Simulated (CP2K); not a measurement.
System: WS₂, space group R3m (No. 160).

Structure:
```yaml
crystal:
  lattice:
    - [6.42736, 0.00000, 0.00000]
    - [5.65154, 3.06122, 0.00000]
    - [5.65154, 1.43230, 2.70547]
  atoms:
    - { symbol: W, position: [0.00000, 0.00000, 0.00000] }
    - { symbol: S, position: [0.58100, 0.58100, 0.58100] }
    - { symbol: S, position: [0.75030, 0.75030, 0.75030] }
```

Calculation (CP2K 2026.2): DFT in Gaussian orbitals with a plane-wave density, no spin polarisation; energies at scaled volumes of the given cell, shape and fractions fixed, counted from the fit's minimum, third-order Birch-Murnaghan fit. Level: PBEsol.

- k mesh: 10×10×10
- occupations: Fermi–Dirac
- smearing width: 0.05 eV
- potentials: GTH PBE with UZH TZVP basis
- density cutoff: 6123 eV
- program settings: ngrids 5, basis sets W TZVP-MOLOPT-PBE-GTH-q14, basis sets S TZVP-MOLOPT-PBE-GTH-q6, cutoff ry 450 Ry, rel cutoff ry 60 Ry

What does the calculation give for the energy against volume? The volume takes the values 16.68, 17.03, 17.39, 17.74, 18.10, 18.45, 18.81 Å³/atom.

A third-order Birch–Murnaghan fit gives V0 = 17.74 Å³/atom, B0 = 170 GPa and B′ = 4.3. The energy is 37.56 meV/atom at volume 16.68 Å³/atom and 30.59 meV/atom at 18.81 Å³/atom; the lowest computed point is at volume 17.74 Å³/atom (0.00 meV/atom).

| volume (Å³/atom) | energy (meV/atom) |
| --- | --- |
| 16.68 | 37.56 |
| 17.03 | 16.04 |
| 17.39 | 3.84 |
| 17.74 | 0.00 |
| 18.10 | 3.67 |
| 18.45 | 14.10 |
| 18.81 | 30.59 |

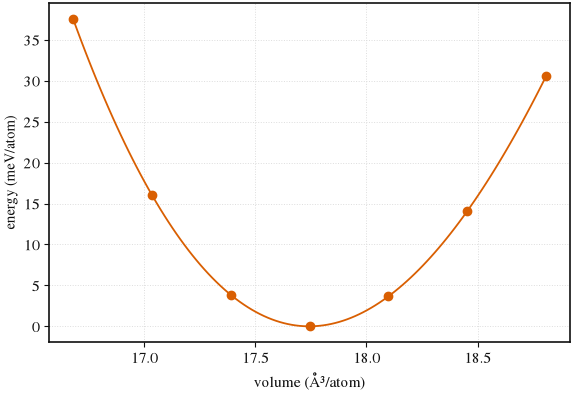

Note: shape and atomic fractions are frozen while scaling, which makes layered, chain and framework solids too stiff.

Cost: the PBEsol equation of state behind this (3 atoms in its input) needed 11 min of wall time on one thread of Arm Neoverse V2. The host was shared with other jobs, which can slow a run.
